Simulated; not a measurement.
# Run report: CO$_{2}$, geometry relaxation

- system: CO$_{2}$ (P4₂/mnm, 6 atoms in the cell)
- method: DFT PBE + D4, scalar-relativistic, plane waves, PAW, no spin polarisation

The structure derives from an entry of the Crystallography Open Database. It belongs to a series of runs on one base structure; here: volume × 1.02. Figures and captions count atoms from 1; the log counts them from 0 in places.

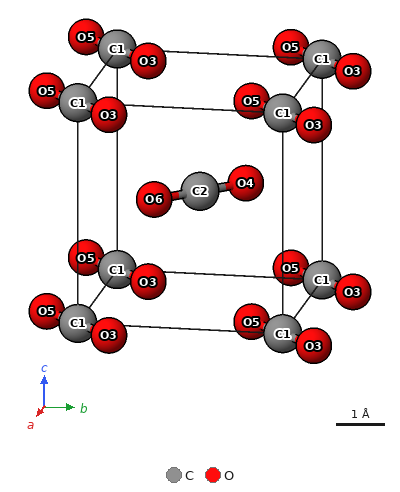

*The structure as given in the input (ball-and-stick view of the cell of the calculation, seen slightly off an axis; atoms are numbered from 1 in the order of the input). An atom can appear more than once, as a periodic image.*

Key numbers:

```tsv
quantity	value
outcome	converged
space group (tolerance 0.01 Å)	P4₂/mnm (136)
electrons treated	32
free energy	−2770.2146 eV
dispersion energy	−0.4100 eV
Fermi energy	0.741 eV
gap on the k-point mesh	6.54 eV
pressure	−0.05 GPa
final volume	95.57 Å³
largest force (length of the vector) at the end	0.009 eV/Å
final cell	a = 4.447 Å, b = 4.447 Å, c = 4.833 Å, α = 90.00°, β = 90.00°, γ = 90.00°
hardware	4 threads of Arm Neoverse V2, 24 GiB of memory available, shared host
wall time	4.2 s (CPU time 16 s)
peak memory	0.41 GiB
```

Input:
```yaml
crystal:
  lattice:
    - [4.4340598916, 0.0, 0.0]
    - [0.0, 4.4340598916, 0.0]
    - [0.0, 0.0, 4.8611716441]
  atoms:
    - { symbol: C, position: [0.0, 0.0, 0.0] }
    - { symbol: C, position: [0.5, 0.5, 0.5] }
    - { symbol: O, position: [0.187634605, 0.187634605, 0.0] }
    - { symbol: O, position: [0.312365395, 0.687634605, 0.5] }
    - { symbol: O, position: [0.812365395, 0.812365395, 0.0] }
    - { symbol: O, position: [0.687634605, 0.312365395, 0.5] }
basis:
  ecutwfc: 420
  ecutrho_ratio: 4
kpoints:
  mp_grid: { grid: [6, 6, 6] }
hamiltonian:
  xc: pbe
  dispersion: d4
scf:
  occupations: { method: gaussian, width: 0.05 }
output:
  forces: true
  stress: true
  eigenvalues: true
relax:
  f_tol: 0.01
  max_steps: 40
  cell: { stress_tol: 0.1, fix: [volume] }
```

Launch command:
```bash
dft run input.yaml --threads 4 --pin off --max-ram 8192MiB --backend cpu --events-out ev --progress --plain --runs-dir out
```

What the program printed:
```
Engine: dft, aarch64-unknown-linux-gnu
Pseudopotentials: kind: paw
Pseudopotential: C, paw, valence charge 4, recommended cutoff 420 eV (normal), C.paw
Pseudopotential: O, paw, valence charge 6, recommended cutoff 420 eV (normal), O.paw
Functional definition: PBE
  parameter kappa = 0.804
  parameter beta = 0.06672455060314922
  exchange = pbe_x(kappa = kappa, mu = beta*pi^2/3)
  correlation = pbe_c(beta = beta)
Crystal: 6 atoms, lattice volume = 95.575 Å³
Basis set: ecut = 420 eV, 1873 PW (Γ), exchange–correlation on 60×60×72 points (8 copies of the dense FFT grid, shifted against one another)
Bands: 22, of which v1, the nominal top of the filled ones, is band 16 counted from 1 (15 counted from 0)
Symmetry: 16 space group operations
Space group: P42/mnm (ITA 136), of the structure as read, at distance tolerance 4.6e-5 Å
k-points: 40 of 216
Non-local potential: C, projectors of the file, l = 0: 2, l = 1: 2, l = 2: 1
Non-local potential: O, projectors of the file, l = 0: 2, l = 1: 2, l = 2: 1
PAW form: soft (Blöchl's): semilocal exchange-correlation on the pseudo side does not see the compensation charge
PAW one-centre angular grid: C, 110 points (default); XC on 64 Gauss nodes
PAW one-centre angular grid: O, 110 points (default); XC on 64 Gauss nodes
Initial density: superposition of atomic densities (neutral atoms: chi_scale 0, normalization atom), corrected by the library's trained network
Initial wavefunctions: pseudopotential atomic-orbital guess
Functional: x = pbe(κ = 0.804, μ = 0.2195149727645171), c = pbe(β = 0.06672455060314922)
SCF iter   1: F=—  HF=-2770.202020 eV  |F-HF|=—  |Δ(HF+E_count)|=         —  Δρ=5.31e-3  dr2=1.21e-2  ethr=1.77e-3  ⟨swp⟩=5.8  Hψ=4284  notcnv=0
preconditioner: auto → Resta (q_TF=auto, 2.273 Å⁻¹)  ε∞=2.9  [insulator: Δε(μ)=6.437 eV  Ē_g=15.674 eV  σ=0.050 eV  W_gap=1.00  n_scr=18 (ndim 8)  ℏωp=21.5 eV  f_vac=0.229  D(μ)=0.00/eV (n_scr^D=0)  ε∞_Penn≈2.9]
SCF iter   2: F=—  HF=-2770.202217 eV  |F-HF|=—  |Δ(HF+E_count)|=   1.96e-4  Δρ=2.20e-3  dr2=1.86e-3  ethr=3.78e-5  ⟨swp⟩=2.0  Hψ=1937  notcnv=0  defer=63
SCF iter   3: F=—  HF=-2770.202730 eV  |F-HF|=—  |Δ(HF+E_count)|=   5.13e-4  Δρ=1.10e-3  dr2=3.90e-4  ethr=5.81e-6  ⟨swp⟩=2.9  Hψ=1515  notcnv=0  defer=63
SCF iter   4: F=—  HF=-2770.203049 eV  |F-HF|=—  |Δ(HF+E_count)|=   3.19e-4  Δρ=4.98e-4  dr2=8.99e-5  ethr=1.22e-6  ⟨swp⟩=1.0  Hψ=817  notcnv=0  defer=63
SCF iter   5: F=—  HF=-2770.203268 eV  |F-HF|=—  |Δ(HF+E_count)|=   2.19e-4  Δρ=1.18e-4  dr2=4.94e-6  ethr=2.81e-7  ⟨swp⟩=2.0  Hψ=1457  notcnv=0  defer=63
SCF iter   6: F=—  HF=-2770.203273 eV  |F-HF|=—  |Δ(HF+E_count)|=   4.62e-6  Δρ=1.41e-5  dr2=1.13e-7  ethr=1.54e-8  ⟨swp⟩=2.4  Hψ=1475  notcnv=0  defer=63
SCF iter   7: F=-2770.203273 eV  HF=-2770.203273 eV  |F-HF|=1.03e-9  |Δ(HF+E_count)|=   1.23e-7  Δρ=1.51e-6  dr2=2.06e-9  ethr=3.13e-10  ⟨swp⟩=7.6  Hψ=3556  notcnv=0
SCF 1 converged in 7 iterations: F = -2770.203273 eV  dr2 = 2.06e-9
  greatest PAW one-centre occupation: 0.883 electrons in one spin orbital (limit 2), on the O atom at site 5 (counted from 0), in its partial waves of l = 0
relax step   1: F+E_penalty+E_count = -2770.20327264 eV  Δ(F+E_penalty+E_count) = +0.000e0 eV  max|allowed force component| = 5.255e-1 eV/Å  Δτ_max = 0.0000 Å  P = -1.999 GPa  Ω = 95.575 Å³  fix = [volume]  reactions: volume -1.999 GPa  (7 SCF iters, dr2 threshold 1.00e-7 eV, accepted)
Initial density: handed on by an earlier stage of this run
Initial wavefunctions: those handed on with the density
iter 1 solved again at ethr=1.22e-5 eV; its pass at ethr=3.10e-3 eV (dr2=3.90e-3 eV) is discarded
SCF iter   1: F=—  HF=-2770.215908 eV  |F-HF|=—  |Δ(HF+E_count)|=         —  Δρ=2.57e-3  dr2=4.17e-3  ethr=1.22e-5  ⟨swp⟩=2.9  Hψ=4499  notcnv=0
preconditioner: auto → Resta (q_TF=auto, 2.273 Å⁻¹)  ε∞=2.8  [insulator: Δε(μ)=6.554 eV  Ē_g=15.835 eV  σ=0.050 eV  W_gap=1.00  n_scr=18 (ndim 8)  ℏωp=21.5 eV  f_vac=0.219  D(μ)=0.00/eV (n_scr^D=0)  ε∞_Penn≈2.8]
SCF iter   2: F=—  HF=-2770.214520 eV  |F-HF|=—  |Δ(HF+E_count)|=   1.39e-3  Δρ=9.15e-4  dr2=4.92e-4  ethr=1.22e-5  ⟨swp⟩=2.2  Hψ=1356  notcnv=0
SCF iter   3: F=—  HF=-2770.214521 eV  |F-HF|=—  |Δ(HF+E_count)|=   1.01e-6  Δρ=2.11e-4  dr2=2.67e-5  ethr=1.54e-6  ⟨swp⟩=2.0  Hψ=1369  notcnv=0
SCF iter   4: F=—  HF=-2770.214519 eV  |F-HF|=—  |Δ(HF+E_count)|=   2.47e-6  Δρ=9.21e-5  dr2=2.16e-6  ethr=8.35e-8  ⟨swp⟩=2.0  Hψ=1467  notcnv=0
SCF iter   5: F=-2770.214520 eV  HF=-2770.214520 eV  |F-HF|=7.09e-8  |Δ(HF+E_count)|=   1.48e-6  Δρ=1.61e-5  dr2=1.03e-7  ethr=1.87e-9  ⟨swp⟩=5.6  Hψ=3693  notcnv=0
SCF 2 converged in 5 iterations: F = -2770.214520 eV  dr2 = 1.03e-7
  greatest PAW one-centre occupation: 0.884 electrons in one spin orbital (limit 2), on the O atom at site 5 (counted from 0), in its partial waves of l = 0
relax step   2: F+E_penalty+E_count = -2770.21452019 eV  Δ(F+E_penalty+E_count) = -1.125e-2 eV  max|allowed force component| = 6.246e-2 eV/Å  Δτ_max = 0.0084 Å  P = -0.302 GPa  Ω = 95.575 Å³  energy of the carried Pulay correction = +3.982e-16 eV  fix = [volume]  reactions: volume -0.302 GPa  (5 SCF iters, dr2 threshold 6.00e-7 eV, accepted)
iter 1 solved again at ethr=6.53e-7 eV; its pass at ethr=3.10e-3 eV (dr2=2.09e-4 eV) is discarded
SCF iter   1: F=—  HF=-2770.214752 eV  |F-HF|=—  |Δ(HF+E_count)|=         —  Δρ=5.80e-4  dr2=1.78e-4  ethr=6.53e-7  ⟨swp⟩=2.0  Hψ=4412  notcnv=0
preconditioner: auto → Resta (q_TF=auto, 2.273 Å⁻¹)  ε∞=2.8  [insulator: Δε(μ)=6.546 eV  Ē_g=15.847 eV  σ=0.050 eV  W_gap=1.00  n_scr=18 (ndim 8)  ℏωp=21.5 eV  f_vac=0.220  D(μ)=0.00/eV (n_scr^D=0)  ε∞_Penn≈2.8]
SCF iter   2: F=—  HF=-2770.214832 eV  |F-HF|=—  |Δ(HF+E_count)|=   8.08e-5  Δρ=2.51e-4  dr2=2.46e-5  ethr=5.57e-7  ⟨swp⟩=2.5  Hψ=1512  notcnv=0
SCF iter   3: F=—  HF=-2770.214830 eV  |F-HF|=—  |Δ(HF+E_count)|=   2.31e-6  Δρ=4.16e-5  dr2=6.02e-7  ethr=7.69e-8  ⟨swp⟩=2.0  Hψ=1360  notcnv=0
SCF iter   4: F=-2770.214830 eV  HF=-2770.214831 eV  |F-HF|=8.08e-8  |Δ(HF+E_count)|=   5.43e-7  Δρ=1.31e-5  dr2=1.43e-7  ethr=7.62e-10  ⟨swp⟩=5.2  Hψ=3664  notcnv=0
SCF 3 converged in 4 iterations: F = -2770.214830 eV  dr2 = 1.43e-7
relax step   3: F+E_penalty+E_count = -2770.21483049 eV  Δ(F+E_penalty+E_count) = -3.103e-4 eV  max|allowed force component| = 6.209e-3 eV/Å  Δτ_max = 0.0025 Å  P = -0.049 GPa  Ω = 95.575 Å³  energy of the carried Pulay correction = +1.327e-16 eV  fix = [volume]  reactions: volume -0.049 GPa  (4 SCF iters, dr2 threshold 2.44e-7 eV, accepted)
Initial wavefunctions: pseudopotential atomic-orbital guess (no wavefunctions were taken with the density)
iter 1 solved again at ethr=6.02e-8 eV; its pass at ethr=3.10e-3 eV (dr2=1.93e-5 eV) is discarded
SCF iter   1: F=—  HF=-2770.214455 eV  |F-HF|=—  |Δ(HF+E_count)|=         —  Δρ=4.67e-5  dr2=3.82e-7  ethr=6.02e-8  ⟨swp⟩=3.2  Hψ=6864  notcnv=0
preconditioner: auto → Resta (q_TF=auto, 2.273 Å⁻¹)  ε∞=2.8  [insulator: Δε(μ)=6.543 eV  Ē_g=15.847 eV  σ=0.050 eV  W_gap=1.00  n_scr=18 (ndim 8)  ℏωp=21.5 eV  f_vac=0.220  D(μ)=0.00/eV (n_scr^D=0)  ε∞_Penn≈2.8]
SCF iter   2: F=—  HF=-2770.214586 eV  |F-HF|=—  |Δ(HF+E_count)|=   1.31e-4  Δρ=2.29e-5  dr2=7.42e-8  ethr=1.19e-9  ⟨swp⟩=2.1  Hψ=1409  notcnv=0
SCF iter   3: F=—  HF=-2770.214586 eV  |F-HF|=—  |Δ(HF+E_count)|=   1.76e-7  Δρ=7.97e-6  dr2=1.72e-8  ethr=2.32e-10  ⟨swp⟩=2.9  Hψ=1620  notcnv=0
SCF iter   4: F=—  HF=-2770.214586 eV  |F-HF|=—  |Δ(HF+E_count)|=   2.05e-8  Δρ=6.48e-7  dr2=4.56e-10  ethr=5.36e-11  ⟨swp⟩=2.8  Hψ=1574  notcnv=0
SCF iter   5: F=-2770.214586 eV  HF=-2770.214586 eV  |F-HF|=1.82e-11  |Δ(HF+E_count)|=  4.06e-10  Δρ=2.35e-7  dr2=3.04e-11  ethr=1.00e-12  ⟨swp⟩=4.1  Hψ=2827  notcnv=0
SCF 4 converged in 5 iterations: F = -2770.214586 eV  dr2 = 3.04e-11
relax step   4: F+E_penalty+E_count = -2770.21458573 eV  Δ(F+E_penalty+E_count) = +2.448e-4 eV  max|allowed force component| = 6.339e-3 eV/Å  Δτ_max = 0.0000 Å  P = -0.048 GPa  Ω = 95.575 Å³  fix = [volume]  reactions: volume -0.048 GPa  stress off target by 4.15e-2 GPa on what of the cell is left free  SCF on the basis re-selected at this cell (its energy is not comparable with the rows above)  (5 SCF iters)
```

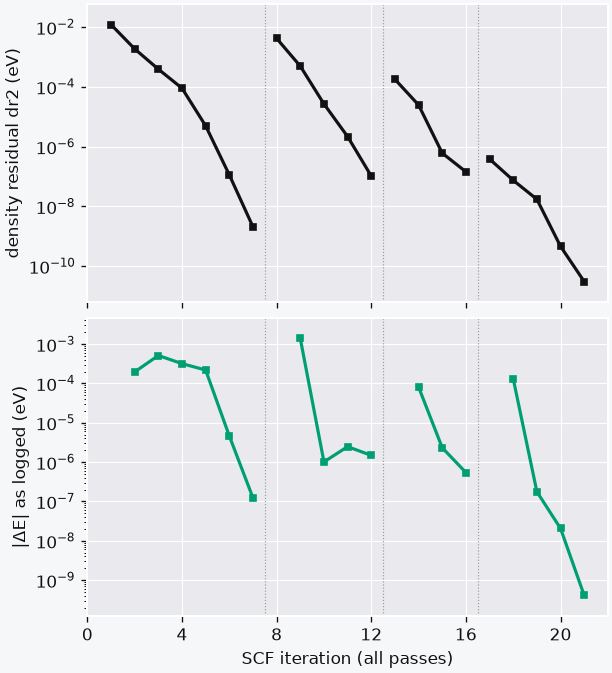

*Convergence of the self-consistent field: density residual dr2 and size of the energy change against the SCF iteration. The dotted lines part the SCF passes of the relaxation: geometry steps, rejected trials and re-solves on a re-selected basis.*

The passes take 7, 5, 4 and 5 iterations.

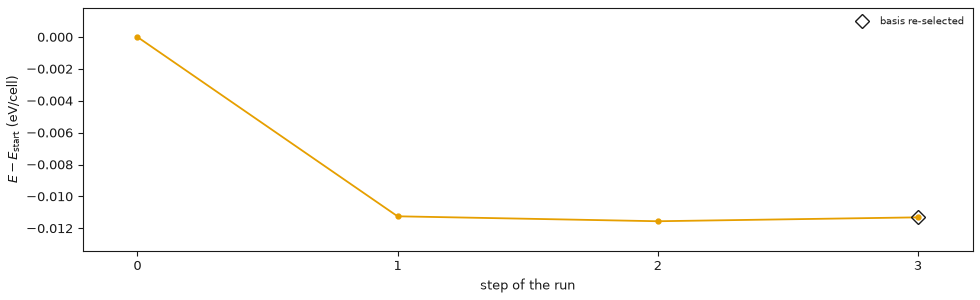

*Progress of the relaxation, step by step (the first geometry is step 0 here and step 1 in the log).*

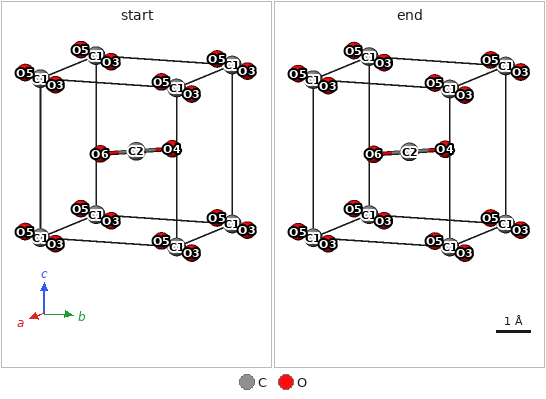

*Before (left) and after (right) the relaxation, at one scale (ball-and-stick view of the cell of the calculation, with bonded neighbours outside it, seen slightly off an axis).*

The largest moves relative to the cell, 0.011 Å, are those of O3, O4, O5 and O6. C stays in place. The drawn cell changes at constant volume: a = b 4.434 → 4.447 Å (+0.3 %), c 4.861 → 4.833 Å (−0.6 %). Distances before and after: C1–O3 1.177 → 1.169 Å. The space group stays P4_2/mnm (No. 136). After 2 geometry steps the energy has fallen by 11.6 meV per cell of the calculation. The largest force component goes from 0.53 to 0.0063 eV/Å. Pressure: −2.00 GPa at the start and −0.05 GPa at the end. A last SCF at the same geometry on a re-selected plane-wave basis shifts the energy by +0.2 meV per cell of the calculation. (Atoms are counted from 1 in the order of the input.)

```
basis re-selected at this cell: Δ(F+E_penalty+E_count) = +2.448e-4 eV, ΔP = +0.002 GPa vs the last step (what re-selecting the basis moved, of the pressure what is left beyond the Pulay correction that the steps carried, after the strain that the cell walked since its last selection, with what the two solves' SCF thresholds leave and, on support functions, any second-order correction that the steps lacked; it is no measure of the basis error at this ecutwfc). This SCF's stress stands 4.15e-2 GPa from its target on what of the cell is left free (relax.cell.stress_tol is 1.00e-1 GPa) and its largest allowed force component is 6.34e-3 eV/Å (relax.f_tol is 1.00e-2 eV/Å): within both
SCF converged after 5 iterations
Free energy (F): -2770.214586 eV
Harris-Foulkes:  -2770.214586 eV  (|F-HF|=1.82e-11)
Internal energy: -2770.214586 eV  (E = F + TS)
E sigma→0 (E₀):  -2770.214586 eV
Fermi energy:    0.741197 eV
--- Per-component energies (eV) ---
  E_band       = -312.142152
  E_kinetic    = 870.160071
  E_local      = -2489.316235  (includes V_loc(G=0)·N_el)
  E_nonlocal   = 249.923682
  E_hartree    = 849.201408
  E_xc         = -382.843904
  E_vxc        = -483.822531  (∫ρ·V_xc dr)
  E_paw        = -831.679618  (= ΣΔE_a)
  E_vpaw       = -157.499706  (= ΣTr[D̂ρ^β])
  E_aug_tail   = 0.009861  (compensation charges beyond the density's cutoff)
  E_ewald      = -1035.259846
  E_disp       = -0.410004  (pairwise vdW)
  E_smearing   = -0.000000  (= −TS)
  E_closure    = 0.000000  (closes the sum)
  Σ components = -2770.214586   (vs F -2770.214586, Δ=0.00e0)
--- Forces (eV/Å), atoms counted from 1 ---
  atom   1  C     -0.00000000     0.00000000     0.00000000
  atom   2  C     -0.00000000     0.00000000     0.00000000
  atom   3  O      0.00633858     0.00633858    -0.00000000
  atom   4  O     -0.00633858     0.00633858     0.00000000
  atom   5  O     -0.00633858    -0.00633858     0.00000000
  atom   6  O      0.00633858    -0.00633858    -0.00000000
  max |Σ_I F_I| component: 3.47e-17 eV/Å
--- Stress (GPa, compression-positive) ---
       -0.027072       0.000000       0.000000
        0.000000      -0.027072       0.000000
        0.000000       0.000000      -0.089315
  P = ⅓ Tr σ = -0.0478 GPa (-0.478 kbar)
--- Band table (eV; the first three rows and the last of 40) ---
  k-point 0: bands = ["-23.0464", "-22.8516", "-21.9248", "-21.9248", "-7.9628", "-7.7140", "-6.9954", "-6.6761", "-6.6761", "-6.0696", "-6.0696", "-5.9977", "-3.5436", "-2.8831", "-2.8619", "-2.8619", "4.0122", "5.2042", "5.5795", "5.5795", "6.4397", "8.3407"]
  k-point 1: bands = ["-23.0333", "-22.8646", "-21.9247", "-21.9247", "-7.9743", "-7.7511", "-6.9108", "-6.6468", "-6.6468", "-6.1060", "-6.1060", "-6.0556", "-3.5019", "-2.9299", "-2.8635", "-2.8635", "4.2245", "5.2901", "5.6024", "5.6024", "6.2959", "7.9674"]
  k-point 2: bands = ["-22.9975", "-22.9002", "-21.9244", "-21.9244", "-7.9755", "-7.8397", "-6.7023", "-6.5722", "-6.5722", "-6.2178", "-6.1947", "-6.1947", "-3.3858", "-3.0559", "-2.8667", "-2.8667", "4.7872", "5.5710", "5.6482", "5.6482", "5.9344", "7.0927"]
  k-point 39: bands = ["-22.9027", "-22.9027", "-21.9677", "-21.9677", "-7.9282", "-7.9282", "-6.7467", "-6.7467", "-6.6572", "-6.6572", "-6.3006", "-6.3006", "-2.9095", "-2.9095", "-2.5302", "-2.5302", "5.3474", "5.3474", "5.8501", "5.8501", "8.4821", "8.4821"]
--- Relaxed structure (3 steps of the walk, 3 accepted, 1 SCFs on fresh bases) ---
  F+E_penalty+E_count = -2770.21458573 eV   max|allowed force component| = 6.339e-3 eV/Å   (the final SCF, on the basis selected at the relaxed cell)
  cell:  # Å, volume = 95.5749 Å³
    - [4.447109444870842, 0.0, 0.0]
    - [0.0, 4.447109444870842, 0.0]
    - [0.0, 0.0, 4.832684355464753]
  atoms:
    - { symbol: C, position: [-1.304089644243126e-19, 8.150560276511544e-21, 0.0] }
    - { symbol: C, position: [0.5, 0.5, 0.5000000000000001] }
    - { symbol: O, position: [0.18588960437418897, 0.18588960437418897, 0.0] }
    - { symbol: O, position: [0.31411039562581095, 0.6858896043741889, 0.5000000000000001] }
    - { symbol: O, position: [0.814110395625811, 0.814110395625811, 0.0] }
    - { symbol: O, position: [0.6858896043741889, 0.31411039562581095, 0.5000000000000001] }
```

Trajectory as extended XYZ (Å, eV, eV/Å), 4 frames, from step=1 to step=4:
```
6
Lattice="4.4341 0.0000 0.0000 0.0000 4.4341 0.0000 0.0000 0.0000 4.8612" Properties=species:S:1:pos:R:3:forces:R:3 step=1 energy=-2770.20327 pressure_GPa=-2.00
C     0.0000    0.0000    0.0000    0.0000   0.0000   0.0000
C     2.2170    2.2170    2.4306    0.0000   0.0000   0.0000
O     0.8320    0.8320    0.0000   -0.5255  -0.5255   0.0000
O     1.3850    3.0490    2.4306    0.5255  -0.5255   0.0000
O     3.6021    3.6021    0.0000    0.5255   0.5255   0.0000
O     3.0490    1.3850    2.4306   -0.5255   0.5255   0.0000
6
Lattice="4.4411 0.0000 0.0000 0.0000 4.4411 0.0000 0.0000 0.0000 4.8458" Properties=species:S:1:pos:R:3:forces:R:3 step=2 energy=-2770.21452 pressure_GPa=-0.30
C     0.0000    0.0000    0.0000    0.0000   0.0000   0.0000
C     2.2205    2.2205    2.4229    0.0000   0.0000   0.0000
O     0.8273    0.8273    0.0000   -0.0625  -0.0625   0.0000
O     1.3932    3.0479    2.4229    0.0625  -0.0625   0.0000
O     3.6137    3.6137    0.0000    0.0625   0.0625   0.0000
O     3.0479    1.3932    2.4229   -0.0625   0.0625   0.0000
6
Lattice="4.4471 0.0000 0.0000 0.0000 4.4471 0.0000 0.0000 0.0000 4.8327" Properties=species:S:1:pos:R:3:forces:R:3 step=3 energy=-2770.21483 pressure_GPa=-0.05
C     0.0000    0.0000    0.0000    0.0000   0.0000   0.0000
C     2.2236    2.2236    2.4163    0.0000   0.0000   0.0000
O     0.8267    0.8267    0.0000    0.0062   0.0062   0.0000
O     1.3969    3.0502    2.4163   -0.0062   0.0062   0.0000
O     3.6204    3.6204    0.0000   -0.0062  -0.0062   0.0000
O     3.0502    1.3969    2.4163    0.0062  -0.0062   0.0000
6
Lattice="4.4471 0.0000 0.0000 0.0000 4.4471 0.0000 0.0000 0.0000 4.8327" Properties=species:S:1:pos:R:3:forces:R:3 step=4 energy=-2770.21459 pressure_GPa=-0.05
C     0.0000    0.0000    0.0000    0.0000   0.0000   0.0000
C     2.2236    2.2236    2.4163    0.0000   0.0000   0.0000
O     0.8267    0.8267    0.0000    0.0063   0.0063   0.0000
O     1.3969    3.0502    2.4163   -0.0063   0.0063   0.0000
O     3.6204    3.6204    0.0000   -0.0063  -0.0063   0.0000
O     3.0502    1.3969    2.4163    0.0063  -0.0063   0.0000
```
